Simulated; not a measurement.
The calculation's input:

```
crystal:
  lattice:
    - [-1.628045846, 1.628045846, 3.966468408]
    - [1.628045846, -1.628045846, 3.966468408]
    - [1.628045846, 1.628045846, -3.966468408]
  atoms:
    - { symbol: W, position: [0.0, 0.0, 0.0] }
    - { symbol: Si, position: [0.6653, 0.6653, 0.0] }
    - { symbol: Si, position: [0.3347, 0.3347, 0.0] }
hamiltonian:
  xc: pbe0
  pseudopotentials: { kind: paw }
  dispersion: d3bj
kpoints:
  mp_grid: { grid: [6, 6, 6] }
scf:
  occupations: { method: gaussian, width: 0.05 }
output:
  forces: true
  stress: true
  eigenvalues: true
  write_density: true
  write_potential: true
  elf: true
  volumetric_format: npy
```

Launched as:

```sh
dft run input.yaml --threads 2 --pin off --max-ram 5632MiB --backend cpu --events-out ev --progress --plain --runs-dir out
```

Below, planes, directions and counts refer to the conventional cell (a = 3.26 Å, b = 3.26 Å, c = 7.93 Å, α = 90.00°, β = 90.00°, γ = 90.00°).

Space group I4/mmm; computed pressure about −18 GPa in this cell.

The calculation used Kohn-Sham DFT of a periodic cell, PBE0 with D3(BJ), built-in PAW.

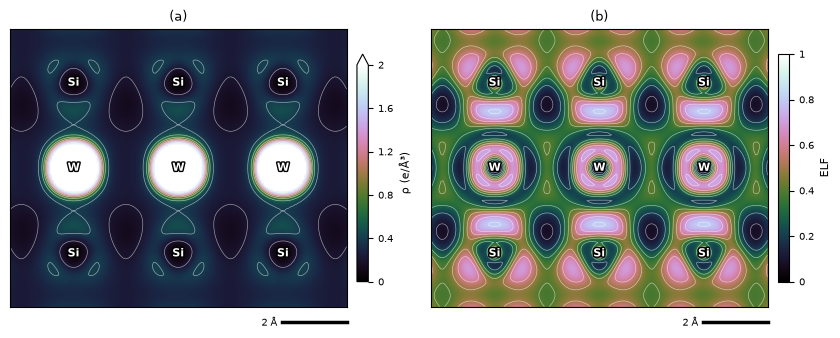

Si2W. (a) valence charge density (pseudo); (b) electron localisation function on the (010) plane of the conventional cell.

Core electrons are frozen (PAW), and the valence fields are smoothed inside the atomic spheres.

Q: What does the map show?

A:
- The plane passes through W and Si nuclei.
- Si–W (2.66 Å): the density is about 0.4 e/Å³ at the midpoint; the ELF peaks at about 0.80 in the valence shell of Si, 0.9 Å from its nucleus, and is about 0.45 at the midpoint.
- Between the atoms the lowest density in this plane is 0.13 e/Å³.
- The features right at W lie inside the PAW spheres, where the map follows smoothed inner orbitals and isn't to be read closely.

The PBE0+D3(BJ) single point behind this (3 atoms in its input) needed 2.3 min on 2 threads of Intel Xeon at 2.5 GHz (Skylake/Cascade Lake), with a peak memory of 1.5 GiB. The host was shared, and the program was a development build.
